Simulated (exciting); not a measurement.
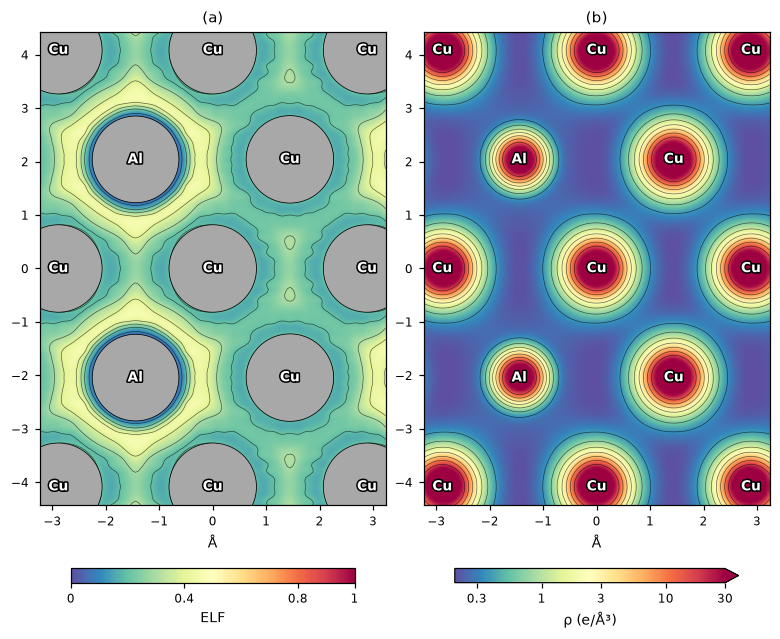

The picture shows: AlCu₃. (a) ELF; (b) total electron density on the (101) plane of the conventional cell. Grey discs cover the atomic cores in the ELF map.

Space group Fm-3m; a structure from a database of computed crystals, not necessarily the ambient phase.

All numbers below come from Kohn-Sham DFT of a periodic cell, LDA-PZ, all-electron LAPW+lo, shipped species files (exciting).

The calculation treats all electrons.

```yaml
crystal:
  lattice:
    - [5.77602, 0.00000, 0.00000]
    - [0.00000, 5.77602, 0.00000]
    - [0.00000, 0.00000, 5.77602]
  atoms:
    - { symbol: Cu, position: [0.75000, 0.25000, 0.25000] }
    - { symbol: Cu, position: [0.25000, 0.75000, 0.25000] }
    - { symbol: Cu, position: [0.25000, 0.25000, 0.75000] }
    - { symbol: Cu, position: [0.75000, 0.75000, 0.75000] }
    - { symbol: Cu, position: [0.25000, 0.25000, 0.25000] }
    - { symbol: Cu, position: [0.75000, 0.75000, 0.25000] }
    - { symbol: Cu, position: [0.75000, 0.25000, 0.75000] }
    - { symbol: Cu, position: [0.25000, 0.75000, 0.75000] }
    - { symbol: Cu, position: [0.50000, 0.00000, 0.00000] }
    - { symbol: Cu, position: [0.00000, 0.50000, 0.00000] }
    - { symbol: Cu, position: [0.00000, 0.00000, 0.50000] }
    - { symbol: Cu, position: [0.50000, 0.50000, 0.50000] }
    - { symbol: Al, position: [0.00000, 0.00000, 0.00000] }
    - { symbol: Al, position: [0.50000, 0.50000, 0.00000] }
    - { symbol: Al, position: [0.50000, 0.00000, 0.50000] }
    - { symbol: Al, position: [0.00000, 0.50000, 0.50000] }
```

What does the map show?

Answer. The section cuts through Cu and Al sites.
Cu–Cu (2.50 Å): ρ is about 0.3 e/Å³ halfway; the ELF is about 0.20 at the midpoint; no shared electron pair shows on this line.
Al–Cu (2.50 Å): ρ is about 0.29 e/Å³ halfway; the ELF is about 0.40 at the midpoint.
Between the atoms the lowest density in this plane is 0.2 e/Å³.

Time and hardware: the exciting run behind this (4 atoms in its input) took 2.6 min of wall time on one thread of AMD EPYC 7R43 (Zen 3). The host was shared with other jobs, which can slow a run.
